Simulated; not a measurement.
**H6InO3P: one molecule under many settings**

How do the results and run time of H6InO3P respond when the settings are drawn wide?

Method: the settings change from run to run; program: unnamed code, Gaussian basis.

**1. The geometry**

An earlier PBE0-D4 in a triple-zeta def2 set relaxation fixed the geometry. In takes a core potential in def2 sets; no spin-orbit term is included.

SMILES `[OH][In-]([OH])([OH])[PH3+]`, 11 atoms, charge 0, spin multiplicity 1.

Atoms are counted from 1 here; the program's logs count them from 0.

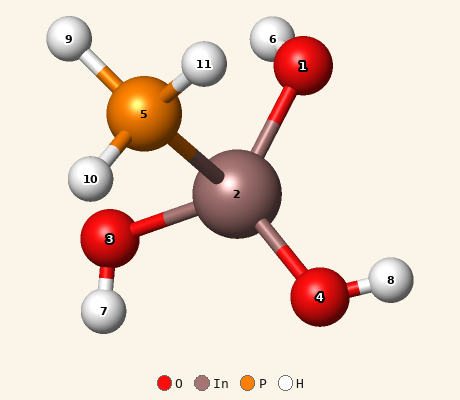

The geometry (oxygen red, indium brown, phosphorus orange, hydrogen white); atoms are numbered from 1 in the order of the file.

Geometry (Å):

```xyz
11

O    -1.74384    0.49935    1.43925
In   -0.11061   -0.48601    0.85279
O     1.65365    0.02158    1.63578
O    -0.31775   -2.30071    0.04863
P     0.21698    0.86868   -1.54194
H    -1.56136    1.08282    2.17938
H     2.25262   -0.72749    1.67793
H    -1.21782   -2.62523    0.12637
H     0.50302    2.24857   -1.51213
H     1.24012    0.46387   -2.42258
H    -0.84972    0.89767   -2.46279
```

**2. MP2/def2-SVPD**

This run has relativity set to none.

in.yaml

```yaml
crystal:
  periodic: [false, false, false]
  atoms:
    - {symbol: O, position_ang: [-1.743838, 0.499346, 1.439252]}
    - {symbol: In, position_ang: [-0.110609, -0.486014, 0.852794]}
    - {symbol: O, position_ang: [1.653652, 0.021584, 1.635777]}
    - {symbol: O, position_ang: [-0.317747, -2.300714, 0.048633]}
    - {symbol: P, position_ang: [0.216978, 0.868684, -1.541937]}
    - {symbol: H, position_ang: [-1.561357, 1.082819, 2.179383]}
    - {symbol: H, position_ang: [2.252622, -0.727487, 1.677932]}
    - {symbol: H, position_ang: [-1.217824, -2.625228, 0.126375]}
    - {symbol: H, position_ang: [0.503020, 2.248574, -1.512132]}
    - {symbol: H, position_ang: [1.240121, 0.463872, -2.422584]}
    - {symbol: H, position_ang: [-0.849719, 0.897666, -2.462795]}
basis:
  gaussian: {orbitals: def2-SVPD}
hamiltonian: {xc: {name: HF}, pseudopotentials: {relativity: none}}
correlation: {method: mp2}
output: {forces: true}
```

Run with:

```bash
$ dft run in.yaml --threads 4 --pin off --events-out ev --progress --plain --max-ram 11315MiB
```

Standard output:

```text
Functional definition: HF
  name "HF"
  cite "Fock, Z. Phys. 61, 126 (1930) doi:10.1007/BF01340294"
  parent pbe
  exchange = exact_x
  correlation = 0
1781 factors; integrals over basis functions are off by at most 1.1e-3 eV
mean field evaluation 1: about -20611.6840 eV, gradient 6.6e1 eV
mean field evaluation 2: about -20611.9272 eV, gradient 6.6e1 eV
mean field evaluation 4: about -20620.7051 eV, gradient 3.7e0 eV
mean field evaluation 8: about -20620.7947 eV, gradient 2.2e-1 eV
mean field -20620.79501431 eV, -757.8002394989 hartree, gradient 4.9e-6 eV, S^2 0.000000; 0 other end points of the search recorded, 0 dependent functions left out
12 core orbitals not correlated: weight in the atoms' cores, before any rotation towards them, 1.000 or more for the frozen orbitals, at most 0.000 for the correlated occupied ones
reference -20620.79501431 eV, -757.8002394989 hartree; 21, 21 occupied and 140, 140 virtual orbitals, 1781 factors
second order -23.35223771 eV of doubles, -0.00000000 eV of singles
the calculation of the forces begins
mean field evaluation 16: about -20620.7950 eV, gradient 4.9e-6 eV
Total energy: -20644.14725202 eV, -758.6584184061 hartree
Atom 0 at    -1.743838     0.499346     1.439252 Å, force    -0.573585     0.157454    -0.030482 eV/Å
Atom 1 at    -0.110609    -0.486014     0.852794 Å, force     0.026179     0.095922    -0.171915 eV/Å
Atom 2 at     1.653652     0.021584     1.635777 Å, force     0.395298     0.376756     0.227458 eV/Å
Atom 3 at    -0.317747    -2.300714     0.048633 Å, force     0.189579    -0.484462    -0.289666 eV/Å
Atom 4 at     0.216978     0.868684    -1.541937 Å, force     0.025156     0.112681    -0.191100 eV/Å
Atom 5 at    -1.561357     1.082819     2.179383 Å, force    -0.058906     0.278755     0.315335 eV/Å
Atom 6 at     2.252622    -0.727487     1.677932 Å, force     0.344844    -0.230721     0.080834 eV/Å
Atom 7 at    -1.217824    -2.625228     0.126375 Å, force    -0.338455    -0.255116    -0.025214 eV/Å
Atom 8 at     0.503020     2.248574    -1.512132 Å, force    -0.001289    -0.001234     0.037533 eV/Å
Atom 9 at     1.240121     0.463872    -2.422584 Å, force     0.013058    -0.029373     0.022691 eV/Å
Atom 10 at    -0.849719     0.897666    -2.462795 Å, force    -0.021878    -0.020662     0.024527 eV/Å
Dipole moment:     0.085616     0.358672    -0.633930 e Å
```

It took 6 s on 4 threads of Arm Neoverse V2, shared host; peak memory 0.62 GiB.

Largest force 0.596 eV/Å, dipole 3.52 D.

**3. B2PLYP/def2-TZVPP**

Set apart from the defaults: a point charge of 2.00 e beside it.

in.yaml: that of step 2 with these lines changed.

```diff
@@ -15,5 +15,4 @@
 basis:
-  gaussian: {orbitals: def2-SVPD}
-hamiltonian: {xc: {name: HF}, pseudopotentials: {relativity: none}}
-correlation: {method: mp2}
+  gaussian: {orbitals: def2-TZVPP, point_charges: [{charge: 2.00, position_ang: [5.518, -0.605, -0.488]}]}
+hamiltonian: {xc: {name: B2PLYP}}
 output: {forces: true}
```

Same command.

Standard output:

```text
Functional definition: B2PLYP
  name "B2PLYP"
  cite "Grimme, J. Chem. Phys. 124, 034108 (2006) doi:10.1063/1.2148954"
  cite "Becke, Phys. Rev. A 38, 3098 (1988) doi:10.1103/PhysRevA.38.3098"
  cite "Lee, Yang & Parr, Phys. Rev. B 37, 785 (1988) doi:10.1103/PhysRevB.37.785"
  parameter a = 0.53
  parameter c = 0.27
  exchange = (1 - a)*b88_x + a*exact_x
  correlation = (1 - c)*lyp_c + c*(mp2_os + mp2_ss)
1797 factors; integrals over basis functions are off by at most 8.7e-4 eV
mean field evaluation 1: about -20669.2469 eV, gradient 8.8e1 eV
mean field evaluation 2: about -20669.3219 eV, gradient 8.8e1 eV
mean field evaluation 4: about -20682.4055 eV, gradient 5.8e0 eV
mean field evaluation 8: about -20682.5010 eV, gradient 9.8e-1 eV
mean field evaluation 16: about -20682.5028 eV, gradient 4.9e-4 eV
mean field -20682.50278820 eV, -760.0679583625 hartree, gradient 2.3e-6 eV, S^2 0.000000; 0 other end points of the search recorded, 0 dependent functions left out
12 core orbitals not correlated: weight in the atoms' cores, before any rotation towards them, 1.000 or more for the frozen orbitals, at most 0.000 for the correlated occupied ones
reference -20682.50301195 eV, -760.0679665853 hartree; 21, 21 occupied and 236, 236 virtual orbitals, 1797 factors
second order -39.52913170 eV of doubles, -0.00000000 eV of singles
the calculation of the forces begins
Total energy: -20693.17587751 eV, -760.4601871603 hartree
Atom 0 at    -1.743838     0.499346     1.439252 Å, force     0.343288    -0.103942    -0.157208 eV/Å
Atom 1 at    -0.110609    -0.486014     0.852794 Å, force    -1.431008    -0.080368     0.044914 eV/Å
Atom 2 at     1.653652     0.021584     1.635777 Å, force     1.382057     0.129598    -0.319637 eV/Å
Atom 3 at    -0.317747    -2.300714     0.048633 Å, force     0.460014     0.077045    -0.071845 eV/Å
Atom 4 at     0.216978     0.868684    -1.541937 Å, force    -0.241951     0.278607    -0.238533 eV/Å
Atom 5 at    -1.561357     1.082819     2.179383 Å, force    -0.096546     0.095735     0.119262 eV/Å
Atom 6 at     2.252622    -0.727487     1.677932 Å, force    -0.276440    -0.218257     0.367579 eV/Å
Atom 7 at    -1.217824    -2.625228     0.126375 Å, force    -0.079274    -0.066066     0.024004 eV/Å
Atom 8 at     0.503020     2.248574    -1.512132 Å, force     0.014589    -0.130926     0.002087 eV/Å
Atom 9 at     1.240121     0.463872    -2.422584 Å, force    -0.026717     0.053932    -0.045971 eV/Å
Atom 10 at    -0.849719     0.897666    -2.462795 Å, force     0.132377    -0.077828     0.115797 eV/Å
Dipole moment:    -0.515267     0.406076    -0.561829 e Å
```

It took 18 s on 4 threads of Arm Neoverse V2, shared host; peak memory 0.92 GiB.

Largest force 1.434 eV/Å, dipole 4.15 D.

**4. rPW86-PBE/ANO-RCC-VTZP**

Set apart from the defaults: D3(BJ) dispersion.

in.yaml: that of step 3 with these lines changed.

```diff
@@ -15,4 +15,4 @@
 basis:
-  gaussian: {orbitals: def2-TZVPP, point_charges: [{charge: 2.00, position_ang: [5.518, -0.605, -0.488]}]}
-hamiltonian: {xc: {name: B2PLYP}}
+  gaussian: {orbitals: ANO-RCC-VTZP}
+hamiltonian: {xc: {name: rPW86-PBE}, dispersion: d3bj}
 output: {forces: true}
```

The command is unchanged.

Standard output:

```text
Functional definition: rPW86-PBE
  name "rPW86-PBE"
  cite "Murray, Lee & Langreth, J. Chem. Theory Comput. 5, 2754 (2009) doi:10.1021/ct900365q"
  cite "Perdew, Burke & Ernzerhof, Phys. Rev. Lett. 77, 3865 (1996) doi:10.1103/PhysRevLett.77.3865"
  parent pbe
  exchange = rpw86_x
  correlation = pbe_c
1953 factors; their error is unknown
mean field evaluation 1: about -175622.2183 eV, gradient 1.3e2 eV
mean field evaluation 2: about -175289.3286 eV, gradient 3.2e2 eV
mean field evaluation 4: about -175645.6761 eV, gradient 3.7e1 eV
mean field evaluation 8: about -175648.4361 eV, gradient 9.0e-1 eV
mean field evaluation 16: about -175648.3755 eV, gradient 2.7e-3 eV
mean field -175648.37550453 eV, -6454.9587410465 hartree, gradient 1.6e-5 eV, S^2 0.000000; 0 other end points of the search recorded, 0 dependent functions left out
the calculation of the forces begins
reference -175648.37570495 eV, -6454.9587484118 hartree; 47, 47 occupied and 229, 229 virtual orbitals, 1953 factors
Total energy: -175648.59396592 eV, -6454.9667693542 hartree
Relativity: scalar
Atom 0 at    -1.743838     0.499346     1.439252 Å, force    -0.738765     0.128342    -0.130749 eV/Å
Atom 1 at    -0.110609    -0.486014     0.852794 Å, force     0.003118     0.003968    -0.008551 eV/Å
Atom 2 at     1.653652     0.021584     1.635777 Å, force     0.423575     0.563669     0.276363 eV/Å
Atom 3 at    -0.317747    -2.300714     0.048633 Å, force     0.346144    -0.564922    -0.375085 eV/Å
Atom 4 at     0.216978     0.868684    -1.541937 Å, force    -0.013121    -0.046294     0.088392 eV/Å
Atom 5 at    -1.561357     1.082819     2.179383 Å, force     0.063403     0.298993     0.372480 eV/Å
Atom 6 at     2.252622    -0.727487     1.677932 Å, force     0.318629    -0.356539     0.034839 eV/Å
Atom 7 at    -1.217824    -2.625228     0.126375 Å, force    -0.443561    -0.186353     0.028365 eV/Å
Atom 8 at     0.503020     2.248574    -1.512132 Å, force     0.034888     0.165521    -0.028552 eV/Å
Atom 9 at     1.240121     0.463872    -2.422584 Å, force     0.116866    -0.027684    -0.127812 eV/Å
Atom 10 at    -0.849719     0.897666    -2.462795 Å, force    -0.111174     0.021300    -0.129690 eV/Å
Dipole moment:     0.080429     0.336732    -0.595191 e Å
```

It took 18 s on 4 threads of Arm Neoverse V2, shared host; peak memory 0.77 GiB.

Largest force 0.761 eV/Å, dipole 3.31 D.

**5. PBE0/def2-mTZVP**

Set apart from the defaults: coordinates scaled by 1.05, D4 dispersion.

in.yaml

```yaml
crystal:
  periodic: [false, false, false]
  atoms:
    - {symbol: O, position_ang: [-1.831030, 0.524313, 1.511214]}
    - {symbol: In, position_ang: [-0.116140, -0.510314, 0.895434]}
    - {symbol: O, position_ang: [1.736334, 0.022663, 1.717565]}
    - {symbol: O, position_ang: [-0.333635, -2.415750, 0.051065]}
    - {symbol: P, position_ang: [0.227827, 0.912118, -1.619034]}
    - {symbol: H, position_ang: [-1.639425, 1.136960, 2.288353]}
    - {symbol: H, position_ang: [2.365254, -0.763862, 1.761829]}
    - {symbol: H, position_ang: [-1.278715, -2.756490, 0.132694]}
    - {symbol: H, position_ang: [0.528171, 2.361002, -1.587738]}
    - {symbol: H, position_ang: [1.302127, 0.487066, -2.543714]}
    - {symbol: H, position_ang: [-0.892205, 0.942549, -2.585935]}
basis:
  gaussian: {orbitals: def2-mTZVP}
hamiltonian: {xc: {name: PBE0}, dispersion: d4}
```

The command is unchanged.

Standard output:

```text
Functional definition: PBE0
  name "PBE0"
  cite "Adamo & Barone, J. Chem. Phys. 110, 6158 (1999) doi:10.1063/1.478522"
  cite "Perdew, Burke & Ernzerhof, Phys. Rev. Lett. 77, 3865 (1996) doi:10.1103/PhysRevLett.77.3865"
  parent pbe
  parameter a = 0.25
  parameter kappa = 0.804
  parameter beta = 0.06672455060314922
  exchange = (1 - a)*pbe_x(kappa = kappa, mu = beta*pi^2/3) + a*exact_x
  correlation = pbe_c(beta = beta)
1388 factors; their error is unknown
mean field evaluation 1: about -20676.8525 eV, gradient 1.0e2 eV
mean field evaluation 2: about -20555.3383 eV, gradient 2.4e2 eV
mean field evaluation 4: about -20693.8104 eV, gradient 1.1e1 eV
mean field evaluation 8: about -20694.1150 eV, gradient 2.1e-1 eV
mean field evaluation 16: about -20694.2123 eV, gradient 1.7e-4 eV
mean field -20694.21226501 eV, -760.4982736981 hartree, gradient 3.1e-5 eV, S^2 0.000000; 0 other end points of the search recorded, 0 dependent functions left out
reference -20694.21232707 eV, -760.4982759790 hartree; 33, 33 occupied and 115, 115 virtual orbitals, 1388 factors
Total energy: -20694.39469230 eV, -760.5049777775 hartree
```

Run time: 1.6 s. Hardware: 4 threads of Arm Neoverse V2, shared host; peak memory 0.32 GiB.

**6. BLYP/STO-3G**

Set apart from the defaults: unrestricted orbitals, D4 dispersion.

in.yaml

```yaml
crystal:
  periodic: [false, false, false]
  atoms:
    - {symbol: O, position_ang: [-1.743838, 0.499346, 1.439252]}
    - {symbol: In, position_ang: [-0.110609, -0.486014, 0.852794]}
    - {symbol: O, position_ang: [1.653652, 0.021584, 1.635777]}
    - {symbol: O, position_ang: [-0.317747, -2.300714, 0.048633]}
    - {symbol: P, position_ang: [0.216978, 0.868684, -1.541937]}
    - {symbol: H, position_ang: [-1.561357, 1.082819, 2.179383]}
    - {symbol: H, position_ang: [2.252622, -0.727487, 1.677932]}
    - {symbol: H, position_ang: [-1.217824, -2.625228, 0.126375]}
    - {symbol: H, position_ang: [0.503020, 2.248574, -1.512132]}
    - {symbol: H, position_ang: [1.240121, 0.463872, -2.422584]}
    - {symbol: H, position_ang: [-0.849719, 0.897666, -2.462795]}
basis:
  gaussian: {orbitals: STO-3G}
magnetization: {spin_polarized: true, initial_magnetization: 0}
hamiltonian: {xc: {name: BLYP}, dispersion: d4}
output: {forces: true}
```

Launched as before.

Standard output:

```text
Functional definition: BLYP
  name "BLYP"
  cite "Becke, Phys. Rev. A 38, 3098 (1988) doi:10.1103/PhysRevA.38.3098"
  cite "Lee, Yang & Parr, Phys. Rev. B 37, 785 (1988) doi:10.1103/PhysRevB.37.785"
  parameter beta = 0.0042
  parameter a = 0.04918
  parameter b = 0.132
  parameter c = 0.2533
  parameter d = 0.349
  exchange = b88_x(beta = beta)
  correlation = lyp_c(a = a, b = b, c = c, d = d)
763 factors; integrals over basis functions are off by at most 5.9e-5 eV
mean field evaluation 1: about -170014.4425 eV, gradient 3.2e1 eV
mean field evaluation 2: about -169814.8014 eV, gradient 1.3e2 eV
mean field evaluation 4: about -170022.1057 eV, gradient 2.5e0 eV
mean field evaluation 8: about -170022.0670 eV, gradient 9.6e-2 eV
mean field evaluation 16: about -170022.0671 eV, gradient 2.1e-5 eV
mean field -170022.06709962 eV, -6248.1957208148 hartree, gradient 2.1e-5 eV, S^2 0.000000; 0 other end points of the search recorded, 0 dependent functions left out
the calculation of the forces begins
reference -170022.06740167 eV, -6248.1957319150 hartree; 47, 47 occupied and 10, 10 virtual orbitals, 763 factors
Total energy: -170022.53242328 eV, -6248.2128211440 hartree
Atom 0 at    -1.743838     0.499346     1.439252 Å, force    -0.307356    -3.221737    -4.035869 eV/Å
Atom 1 at    -0.110609    -0.486014     0.852794 Å, force    -0.178837    -0.730273     1.283245 eV/Å
Atom 2 at     1.653652     0.021584     1.635777 Å, force    -3.627871     3.631673    -0.606417 eV/Å
Atom 3 at    -0.317747    -2.300714     0.048633 Å, force     4.608461     2.347112    -0.208714 eV/Å
Atom 4 at     0.216978     0.868684    -1.541937 Å, force    -0.097340    -0.392891     0.701454 eV/Å
Atom 5 at    -1.561357     1.082819     2.179383 Å, force     1.328096     2.506407     3.304052 eV/Å
Atom 6 at     2.252622    -0.727487     1.677932 Å, force     2.344872    -3.665950    -0.056068 eV/Å
Atom 7 at    -1.217824    -2.625228     0.126375 Å, force    -4.200615    -1.003816     0.559454 eV/Å
Atom 8 at     0.503020     2.248574    -1.512132 Å, force     0.044142     0.189639    -0.305327 eV/Å
Atom 9 at     1.240121     0.463872    -2.422584 Å, force     0.058697     0.166462    -0.318758 eV/Å
Atom 10 at    -0.849719     0.897666    -2.462795 Å, force     0.027752     0.173374    -0.317052 eV/Å
Dipole moment:     0.092208     0.384045    -0.678563 e Å
```

Wall time 1.3 s (4 threads of Arm Neoverse V2, shared host).

Largest force 5.176 eV/Å, dipole 3.77 D, ⟨S²⟩ 0.000.

**7. r2SCAN50/def2-SVPD**

This run has charge +1, multiplicity 2, restricted open-shell orbitals.

in.yaml: that of step 6 with these lines changed.

```diff
@@ -15,5 +15,6 @@
 basis:
-  gaussian: {orbitals: STO-3G}
-magnetization: {spin_polarized: true, initial_magnetization: 0}
-hamiltonian: {xc: {name: BLYP}, dispersion: d4}
+  gaussian: {orbitals: def2-SVPD}
+total_charge: 1
+magnetization: {spin_polarized: false, initial_magnetization: 1}
+hamiltonian: {xc: {name: r2SCAN50}}
 output: {forces: true}
```

Same command.

Standard output:

```text
Functional definition: r2SCAN50
  name "r2SCAN50"
  cite "Bursch, Neugebauer, Ehlert & Grimme, J. Chem. Phys. 156, 134105 (2022) doi:10.1063/5.0086040"
  cite "Furness, Kaplan, Ning, Perdew & Sun, J. Phys. Chem. Lett. 11, 8208 (2020) doi:10.1021/acs.jpclett.0c02405"
  cite "Furness, Kaplan, Ning, Perdew & Sun, J. Phys. Chem. Lett. 11, 9248 (2020) doi:10.1021/acs.jpclett.0c03077"
  parent r2scan
  parameter a = 0.5
  parameter k0 = 0.174
  parameter k1 = 0.065
  parameter a1 = 4.9479
  exchange = (1 - a)*r2scan_x(k0 = k0, k1 = k1, a1 = a1) + a*exact_x
  correlation = r2scan_c
1781 factors; integrals over basis functions are off by at most 1.1e-3 eV
mean field evaluation 1: about -20656.4960 eV, gradient 1.0e2 eV
mean field evaluation 2: about -20656.6500 eV, gradient 1.0e2 eV
mean field evaluation 4: about -20676.5744 eV, gradient 1.9e1 eV
mean field evaluation 8: about -20676.5744 eV, gradient 1.9e1 eV
mean field evaluation 16: about -20679.1856 eV, gradient 1.7e-1 eV
mean field evaluation 32: about -20679.1020 eV, gradient 1.5e0 eV
mean field evaluation 64: about -20677.9667 eV, gradient 5.8e0 eV
mean field evaluation 96: about -20679.1906 eV, gradient 7.0e-6 eV
mean field -20679.19286045 eV, -759.9463207611 hartree, gradient 1.2e-5 eV, S^2 0.750000; 6 other end points of the search recorded, 0 dependent functions left out
the calculation of the forces begins
reference -20679.19287799 eV, -759.9463214058 hartree; 33, 32 occupied and 140, 141 virtual orbitals, 1781 factors
Total energy: -20679.19287799 eV, -759.9463214058 hartree
Atom 0 at    -1.743838     0.499346     1.439252 Å, force     0.519927    -0.541249    -0.104025 eV/Å
Atom 1 at    -0.110609    -0.486014     0.852794 Å, force     0.861247     4.909634     1.551308 eV/Å
Atom 2 at     1.653652     0.021584     1.635777 Å, force    -0.408005    -1.168493    -0.410568 eV/Å
Atom 3 at    -0.317747    -2.300714     0.048633 Å, force    -0.103523    -2.269051    -1.085446 eV/Å
Atom 4 at     0.216978     0.868684    -1.541937 Å, force    -0.022853    -0.057986    -0.581183 eV/Å
Atom 5 at    -1.561357     1.082819     2.179383 Å, force    -0.155496    -0.253003    -0.208338 eV/Å
Atom 6 at     2.252622    -0.727487     1.677932 Å, force     0.075640     0.501198     0.166999 eV/Å
Atom 7 at    -1.217824    -2.625228     0.126375 Å, force    -0.671795    -0.731633    -0.154892 eV/Å
Atom 8 at     0.503020     2.248574    -1.512132 Å, force    -0.043430    -0.150591     0.436923 eV/Å
Atom 9 at     1.240121     0.463872    -2.422584 Å, force    -0.018283    -0.126576     0.197224 eV/Å
Atom 10 at    -0.849719     0.897666    -2.462795 Å, force    -0.033430    -0.112250     0.191998 eV/Å
Dipole moment:    -0.094915    -0.744706    -1.018624 e Å
```

Run time: 62 s. Hardware: 4 threads of Arm Neoverse V2, shared host; peak memory 0.8 GiB.

Largest force 5.220 eV/Å.

(Part 1 of 2 ends here.)
